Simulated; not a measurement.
**Single-point calculation of MnI$_{2}$**

MnI$_{2}$ (6 atoms in the cell), computed with DFT PBE+D3(BJ), scalar-relativistic, plane waves, PAW, spin-polarised.

The structure was made by a generator, so it may or may not be a known phase. Figures and captions count atoms from 1; the log counts them from 0 in places.

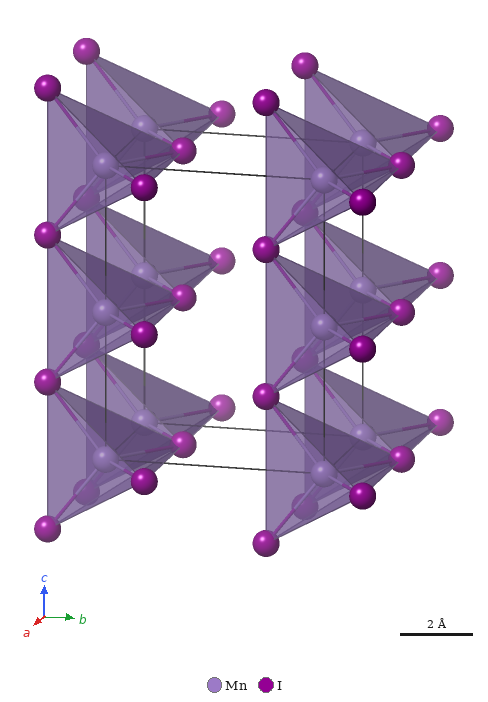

**Figure 1.** The structure (polyhedral view of the cell of the calculation, seen slightly off an axis; polyhedra are completed across the faces of the cell). An atom can appear more than once, as a periodic image.

Input
```yaml
crystal:
  lattice:
    - [-4.2263744687, 0.0, 0.0]
    - [0.0, 0.0, -6.2906558714]
    - [0.0, -8.4527489374, 0.0]
  atoms:
    - { symbol: Mn, position: [0.0, 0.0, 0.0], spin: 4.75 }
    - { symbol: Mn, position: [0.0, 0.0, 0.5], spin: 4.75 }
    - { symbol: I, position: [0.5, 0.2655043969, 0.0] }
    - { symbol: I, position: [0.5, 0.2655043969, 0.5] }
    - { symbol: I, position: [0.0, 0.7344956031, 0.75] }
    - { symbol: I, position: [0.0, 0.7344956031, 0.25] }
basis:
  ecutwfc: 420
kpoints:
  mp_grid: { grid: [4, 2, 2] }
hamiltonian:
  xc: pbe
  dispersion: d3bj
scf:
  occupations: { method: gaussian, width: 0.1 }
  lower_state_search: "off"
output:
  forces: true
  stress: true
  eigenvalues: true
  populations: true
magnetization:
  spin_polarized: true
```

Command:
```bash
dft run input.yaml --threads 1 --pin off --max-ram 2560MiB --backend cpu --events-out ev --progress --plain --runs-dir out
```

What the program printed
```
Engine: dft, x86_64-unknown-linux-gnu
Pseudopotentials: kind: paw
Pseudopotential: Mn, paw, valence charge 15, recommended cutoff 420 eV (normal), Mn.paw
Pseudopotential: I, paw, valence charge 17, recommended cutoff 420 eV (normal), I.paw
Functional definition: PBE
  parameter kappa = 0.804
  parameter beta = 0.06672455060314922
  exchange = pbe_x(kappa = kappa, mu = beta*pi^2/3)
  correlation = pbe_c(beta = beta)
Crystal: 6 atoms, lattice volume = 224.730 Å³
Basis set: ecut = 420 eV, 4375 PW (Γ), exchange–correlation on 60×90×120 points (8 copies of the dense FFT grid, shifted against one another)
Bands: 65, of which v1, the nominal top of the filled ones, is band 49 counted from 1 (48 counted from 0)
Symmetry: 8 space group operations
Space group: P-4m2 (ITA 115), of the structure as read, at distance tolerance 6.1e-5 Å
Magnetic group: BNS 115.283 (UNI 943), of the structure as read, at distance tolerance 6.1e-5 Å
k-points: 12 of 16
Non-local potential: Mn, projectors of the file, l = 0: 3, l = 1: 2, l = 2: 3, l = 3: 1
Non-local potential: I, projectors of the file, l = 0: 2, l = 1: 2, l = 2: 2, l = 3: 2
PAW form: soft (Blöchl's): semilocal exchange-correlation on the pseudo side does not see the compensation charge
PAW one-centre angular grid: Mn, 590 points (default); XC on 64 Gauss nodes
PAW one-centre angular grid: I, 590 points (default); XC on 64 Gauss nodes
Initial density: superposition of atomic densities (chi_scale 0.1, normalization cell, long waves kept (reshape's long-wave potential 0.07 eV rms))
Starting moments: Σ|m| = 9.5 μB on 2 of 6 sites
Initial wavefunctions: pseudopotential atomic-orbital guess
Functional: x = pbe(κ = 0.804, μ = 0.2195149727645171), c = pbe(β = 0.06672455060314922)
SCF iter   1: F=—  HF=-37867.440673 eV  |F-HF|=—  |Δ(HF+E_count)|=         —  Δρ=2.50e-1 (↑4.40e-2 ↓2.50e-1)  dr2=2.81e2  dr2_m=2.42e1  M=3.168 μB ∫|m|=3.174 μB  β_m=0.30  ethr=3.10e-3  ⟨swp⟩=9.1  Hψ=6953  notcnv=0  defer=2
preconditioner: auto → Kerker (q_TF=auto, 2.376 Å⁻¹)  [metal: Δε(μ)=0.014 eV  Ē_g=9.179 eV  σ=0.100 eV  W_gap=0.08  n_scr=52 (ndim 8)  ℏωp=16.1 eV  f_vac=0.093  D(μ)=8.22/eV (n_scr^D=64)]
spin=Collinear: Kerker preconditioning applied to the charge; magnetization (m = ρ↑ − ρ↓) channel mixes plain (no charge-response kernel on spin).
SCF iter   2: F=—  HF=-37859.019883 eV  |F-HF|=—  |Δ(HF+E_count)|=    8.42e0  Δρ=7.88e-2 (↑7.88e-2 ↓4.08e-2)  dr2=2.13e1  dr2_m=8.57e-1  M=10.000 μB ∫|m|=10.008 μB  β_m=0.30  ethr=3.10e-3  ⟨swp⟩=4.8  Hψ=3864  notcnv=0  defer=173
preconditioner: auto → Resta (q_TF=auto, 2.376 Å⁻¹)  ε∞=3.9  [insulator: Δε(μ)=0.654 eV  Ē_g=9.348 eV  σ=0.100 eV  W_gap=1.00  n_scr=52 (ndim 8)  ℏωp=16.1 eV  f_vac=0.062  D(μ)=0.00/eV (n_scr^D=0)  ε∞_Penn≈3.9]
spin=Collinear: Resta preconditioning applied to the charge; magnetization (m = ρ↑ − ρ↓) channel mixes plain (no charge-response kernel on spin).
SCF iter   3: F=—  HF=-37854.487832 eV  |F-HF|=—  |Δ(HF+E_count)|=    4.53e0  Δρ=2.89e-2 (↑2.89e-2 ↓2.74e-2)  dr2=4.97e0  dr2_m=3.75e-2  M=10.000 μB ∫|m|=10.006 μB  β_m=0.30  ethr=3.10e-3  ⟨swp⟩=3.6  Hψ=3388  notcnv=0  defer=188
Mixer restart at iter 3: flushing history
spin-set hold released at iteration 3 (the charge has settled, or the pull on large starting moments outlasts its swing): the magnetisation degrees of freedom join the quasi-Newton model from the next iteration; the mixer history was flushed
SCF iter   4: F=—  HF=-37853.411150 eV  |F-HF|=—  |Δ(HF+E_count)|=    1.08e0  Δρ=1.22e-2 (↑5.61e-3 ↓1.22e-2)  dr2=4.62e-1  dr2_m=6.60e-2  M=10.000 μB ∫|m|=10.002 μB  β_m=0.35  ethr=3.10e-3  ⟨swp⟩=3.1  Hψ=3249  notcnv=0  defer=197
SCF iter   5: F=—  HF=-37853.422699 eV  |F-HF|=—  |Δ(HF+E_count)|=   1.15e-2  Δρ=6.44e-3 (↑4.35e-3 ↓6.44e-3)  dr2=1.43e-1  dr2_m=3.60e-2  M=10.000 μB ∫|m|=10.002 μB  β_m=0.67  ethr=4.71e-4  ⟨swp⟩=2.2  Hψ=2078  notcnv=0  defer=197
SCF iter   6: F=—  HF=-37853.468936 eV  |F-HF|=—  |Δ(HF+E_count)|=   4.62e-2  Δρ=1.22e-3 (↑5.50e-4 ↓1.22e-3)  dr2=7.84e-3  dr2_m=6.13e-4  M=10.000 μB ∫|m|=10.006 μB  β_m=0.78  ethr=1.46e-4  ⟨swp⟩=2.0  Hψ=2392  notcnv=0  defer=197
SCF iter   7: F=—  HF=-37853.471264 eV  |F-HF|=—  |Δ(HF+E_count)|=   2.33e-3  Δρ=6.09e-4 (↑3.07e-4 ↓6.09e-4)  dr2=2.00e-3  dr2_m=7.05e-5  M=10.000 μB ∫|m|=10.006 μB  β_m=0.78  ethr=8.00e-6  ⟨swp⟩=2.0  Hψ=1820  notcnv=0  defer=197
SCF iter   8: F=—  HF=-37853.471650 eV  |F-HF|=—  |Δ(HF+E_count)|=   3.86e-4  Δρ=1.70e-4 (↑1.57e-4 ↓1.70e-4)  dr2=3.24e-4  dr2_m=1.00e-6  M=10.000 μB ∫|m|=10.006 μB  β_m=0.89  ethr=2.05e-6  ⟨swp⟩=1.7  Hψ=1629  notcnv=0  defer=197
SCF iter   9: F=—  HF=-37853.471962 eV  |F-HF|=—  |Δ(HF+E_count)|=   3.12e-4  Δρ=2.70e-5 (↑2.70e-5 ↓2.56e-5)  dr2=8.53e-6  dr2_m=1.02e-7  M=10.000 μB ∫|m|=10.007 μB  β_m=0.95  ethr=3.31e-7  ⟨swp⟩=2.0  Hψ=1832  notcnv=0  defer=197
SCF iter  10: F=—  HF=-37853.471905 eV  |F-HF|=—  |Δ(HF+E_count)|=   5.72e-5  Δρ=1.48e-5 (↑1.48e-5 ↓8.07e-6)  dr2=1.15e-6  dr2_m=6.50e-8  M=10.000 μB ∫|m|=10.007 μB  β_m=0.97  ethr=8.71e-9  ⟨swp⟩=2.0  Hψ=2023  notcnv=0  defer=197
SCF iter  11: F=—  HF=-37853.471907 eV  |F-HF|=—  |Δ(HF+E_count)|=   2.09e-6  Δρ=6.92e-6 (↑2.38e-6 ↓6.92e-6)  dr2=1.98e-7  dr2_m=1.74e-8  M=10.000 μB ∫|m|=10.007 μB  β_m=0.96  ethr=1.18e-9  ⟨swp⟩=3.0  Hψ=2695  notcnv=0  defer=197
SCF iter  12: F=-37853.471907 eV  HF=-37853.471907 eV  |F-HF|=5.75e-9  |Δ(HF+E_count)|=   6.53e-8  Δρ=1.41e-6 (↑6.89e-7 ↓1.41e-6)  dr2=1.09e-8  dr2_m=6.03e-10  M=10.000 μB ∫|m|=10.007 μB  ethr=1.02e-10  ⟨swp⟩=14.3  Hψ=8350  notcnv=0
SCF 1 converged in 12 iterations: F = -37853.471907 eV  dr2 = 1.09e-8
  greatest PAW one-centre occupation: 1.003 electrons in one spin orbital (limit 2), on the Mn atom at site 1 (counted from 0), in its partial waves of l = 1
```

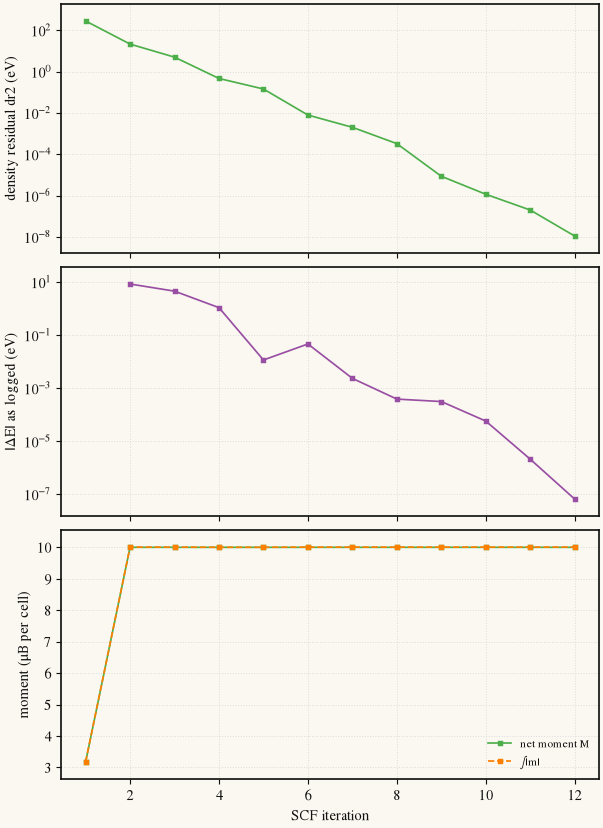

**Figure 2.** Convergence of the self-consistent field: density residual dr2, size of the energy change and magnetic moment against the SCF iteration. The residual falls at every step. The net moment goes from 3.2 to 10.0 μB per cell.

```
SCF converged after 12 iterations
Magnetization: 10.0000 μB (54.0000 up, 44.0000 down)
Absolute magnetization: 10.0075 μB (∫|ρ↑−ρ↓|, with the PAW one-centre terms)
Spin contamination: 0.0272 ħ² per cell (⟨S²⟩ above its minimum at these occupations)
Per-site moments (μB) at R_I (Å): [(4.313833704848972, 1.1110821782276112), (4.313833704848972, 1.1110821782276112), (0.07961093517231883, 1.1110821782276112), (0.07961093517231883, 1.1110821782276112), (0.07961094787900645, 1.1110821782276112), (0.07961094787900636, 1.1110821782276112)]
Free energy (F): -37853.471907 eV
Harris-Foulkes:  -37853.471907 eV  (|F-HF|=5.75e-9)
Internal energy: -37853.471907 eV  (E = F + TS)
E sigma→0 (E₀):  -37853.471907 eV
Fermi energy:    6.072693 eV
--- Per-component energies (eV) ---
  E_band       = -2319.349705
  E_kinetic    = 1351.656674
  E_local      = -14289.330520  (includes V_loc(G=0)·N_el)
  E_nonlocal   = 143.646973
  E_hartree    = 6778.392068
  E_xc         = -731.624235
  E_vxc        = -794.542210  (∫ρ·V_xc dr)
  E_paw        = -21880.859769  (= ΣΔE_a)
  E_vpaw       = -2287.560990  (= ΣTr[D̂ρ^β])
  E_aug_tail   = -0.000097  (compensation charges beyond the density's cutoff)
  E_ewald      = -9223.565048
  E_disp       = -1.787953  (pairwise vdW)
  E_smearing   = -0.000000  (= −TS)
  E_closure    = -0.000000  (closes the sum)
  Σ components = -37853.471907   (vs F -37853.471907, Δ=0.00e0)
--- Forces (eV/Å), atoms counted from 1 ---
  atom   1  Mn    -0.00000000     0.00000000    -0.00000004
  atom   2  Mn    -0.00000000     0.00000000    -0.00000004
  atom   3  I     -0.00000000    -0.00000000     0.00783355
  atom   4  I      0.00000000     0.00000000     0.00783355
  atom   5  I      0.00000000    -0.00000000    -0.00783348
  atom   6  I      0.00000000     0.00000000    -0.00783348
  max |Σ_I F_I| component: 5.20e-8 eV/Å
--- Stress (GPa, compression-positive) ---
        0.052478       0.000000      -0.000000
        0.000000       0.052478       0.000000
       -0.000000       0.000000      -0.014337
  P = ⅓ Tr σ = 0.0302 GPa (0.302 kbar)
--- Band table (eV; the first three rows and the last of 24) ---
  k-point 0 ↑: bands = ["-75.9599", "-75.9599", "-44.7318", "-44.7318", "-44.7070", "-44.7067", "-44.7067", "-44.7067", "-39.1440", "-39.1435", "-39.1435", "-39.1435", "-39.1421", "-39.1419", "-39.1418", "-39.1415", "-39.0822", "-39.0822", "-39.0821", "-39.0819", "-39.0547", "-39.0546", "-39.0546", "-39.0546", "-39.0459", "-39.0456", "-39.0456", "-39.0452", "-7.3499", "-6.8972", "-6.8197", "-6.7318", "1.1180", "1.1760", "1.8449", "1.8449", "1.8809", "1.9084", "1.9871", "2.1682", "2.6460", "2.7494", "2.9270", "2.9310", "2.9983", "3.7042", "3.7042", "3.9889", "3.9945", "4.8425", "4.8464", "5.1652", "5.4815", "5.4815", "7.9063", "9.1462", "9.7040", "10.7412", "11.0825", "11.3794", "11.9354", "11.9354", "12.1816", "12.2199", "12.5226"]
  k-point 1 ↑: bands = ["-75.9599", "-75.9599", "-44.7318", "-44.7318", "-44.7068", "-44.7068", "-44.7067", "-44.7067", "-39.1437", "-39.1437", "-39.1435", "-39.1435", "-39.1420", "-39.1420", "-39.1417", "-39.1417", "-39.0822", "-39.0822", "-39.0820", "-39.0820", "-39.0547", "-39.0547", "-39.0546", "-39.0546", "-39.0457", "-39.0457", "-39.0455", "-39.0455", "-7.1791", "-7.1791", "-6.7246", "-6.7246", "1.4879", "1.4879", "1.5361", "1.5361", "1.8765", "1.8765", "2.2394", "2.2394", "2.6075", "2.6075", "2.7583", "2.7583", "3.2370", "3.2370", "4.1249", "4.1249", "4.3854", "4.3854", "4.8032", "4.8032", "5.3417", "5.3417", "8.9405", "8.9405", "10.2443", "10.2443", "11.2125", "11.2125", "12.1393", "12.1393", "12.2939", "12.2939", "12.8306"]
  k-point 2 ↑: bands = ["-75.9599", "-75.9599", "-44.7318", "-44.7318", "-44.7070", "-44.7067", "-44.7067", "-44.7066", "-39.1440", "-39.1435", "-39.1435", "-39.1434", "-39.1421", "-39.1419", "-39.1418", "-39.1415", "-39.0822", "-39.0821", "-39.0821", "-39.0820", "-39.0547", "-39.0546", "-39.0546", "-39.0546", "-39.0458", "-39.0456", "-39.0455", "-39.0452", "-7.0809", "-7.0366", "-6.8883", "-6.8157", "0.7681", "1.6501", "1.8008", "1.8008", "1.8285", "1.8506", "1.8942", "2.0080", "2.4821", "2.6527", "2.9260", "2.9312", "3.1344", "4.0237", "4.0237", "4.3764", "4.6932", "4.7205", "4.8394", "4.9055", "5.0676", "5.0676", "8.4749", "9.3490", "9.4763", "10.2166", "11.3867", "11.5186", "11.5830", "11.6614", "12.4650", "12.5754", "12.7259"]
  k-point 11 ↓: bands = ["-71.2803", "-71.2803", "-40.1387", "-40.1387", "-40.1204", "-40.1204", "-40.1194", "-40.1194", "-39.1305", "-39.1305", "-39.1280", "-39.1280", "-39.1276", "-39.1276", "-39.1263", "-39.1263", "-39.0629", "-39.0629", "-39.0628", "-39.0628", "-39.0343", "-39.0343", "-39.0342", "-39.0342", "-39.0223", "-39.0223", "-39.0222", "-39.0222", "-6.6609", "-6.6609", "-6.6301", "-6.6301", "1.4472", "1.4472", "2.3473", "2.3473", "2.4998", "2.4998", "3.2945", "3.2945", "3.6079", "3.6079", "3.7632", "3.7632", "6.7768", "6.7768", "6.8674", "6.8674", "7.0689", "7.0689", "7.4208", "7.4208", "7.5699", "7.5699", "10.6652", "10.6652", "11.3318", "11.3318", "11.4230", "11.4230", "12.1372", "12.1372", "13.4273", "13.4273", "14.1771"]
--- Löwdin populations: 6 sites ---
  site symbol       q [e]    m [muB]
     0     Mn     14.0383     4.5639
     1     Mn     14.0383     4.5639
     2      I     17.3860     0.1850
     3      I     17.3860     0.1850
     4      I     17.3860     0.1850
     5      I     17.3860     0.1850
  spilling = 0.003873 (of n_electrons = 98.000000)
```

File populations.tsv
```
# site	symbol	l	j	q_up	q_dn
# orbitals = lowdin
# n_electrons = 98.000000
# spilling = 0.003873
0	Mn	0_3S	-	0.999852	0.999905
0	Mn	0_4S	-	0.330420	0.260822
0	Mn	1_3P	-	2.999867	2.999159
0	Mn	2_3D	-	4.970929	0.477297
1	Mn	0_3S	-	0.999852	0.999905
1	Mn	0_4S	-	0.330420	0.260822
1	Mn	1_3P	-	2.999867	2.999159
1	Mn	2_3D	-	4.970929	0.477297
2	I	0_5S	-	0.975503	0.967087
2	I	1_5P	-	2.810138	2.633791
2	I	2_4D	-	4.999847	4.999614
3	I	0_5S	-	0.975503	0.967087
3	I	1_5P	-	2.810138	2.633791
3	I	2_4D	-	4.999847	4.999614
4	I	0_5S	-	0.975503	0.967087
4	I	1_5P	-	2.810138	2.633791
4	I	2_4D	-	4.999847	4.999614
5	I	0_5S	-	0.975503	0.967087
5	I	1_5P	-	2.810138	2.633791
5	I	2_4D	-	4.999847	4.999614
```

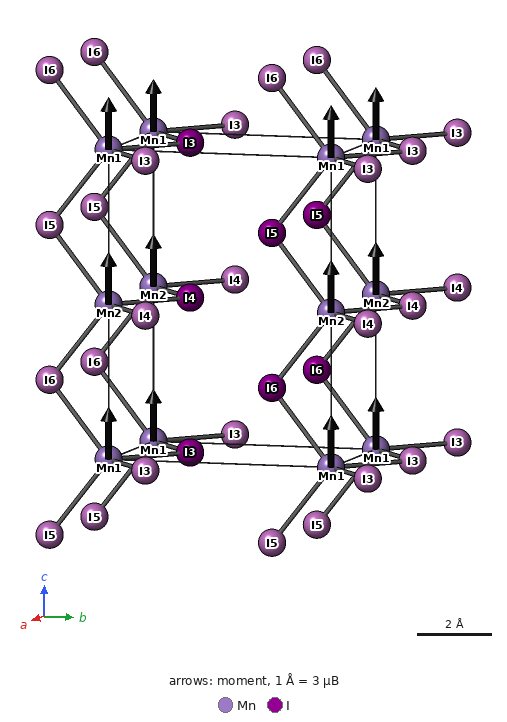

**Figure 3.** Magnetic moments of the sites as black arrows (ball-and-stick view of the cell of the calculation, seen slightly off an axis; neighbours outside the cell are drawn fainter; atoms are numbered from 1 in the order of the input); small moments hardly show. The run is collinear, so the axis drawn is arbitrary. Site moments: Mn1, Mn2 (4.31 μB); all 4 I atoms (0.08 μB). They are counted near the atoms and needn't add up to the moment of the cell.

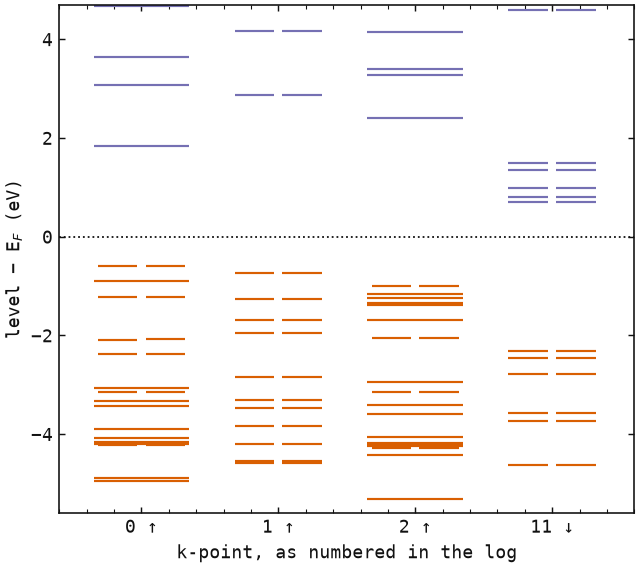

**Figure 4.** Kohn–Sham levels near the Fermi level (dotted) at the few k-points that the log prints; levels within 0.02 eV of each other stand side by side. Among these points the highest filled and lowest empty levels are 1.30 eV apart; the gap on the full mesh, 1.19 eV, has an edge at a point that isn't printed.

Summary

- outcome: converged
- space group (tolerance 0.01 Å): P-4m2 (115)
- electrons treated: 98
- free energy: −37853.4719 eV
- Fermi energy: 6.073 eV
- gap on the k-point mesh: 1.19 eV
- net moment of the cell: 10.00 μB
- integrated absolute moment: 10.01 μB
- pressure: 0.03 GPa
- largest force (length of the vector): 0.008 eV/Å
- hardware: 1 thread of Intel Xeon @ 2.70GHz, 189 GiB of memory available, shared host
- wall time: 39 s
- peak memory: 0.6 GiB
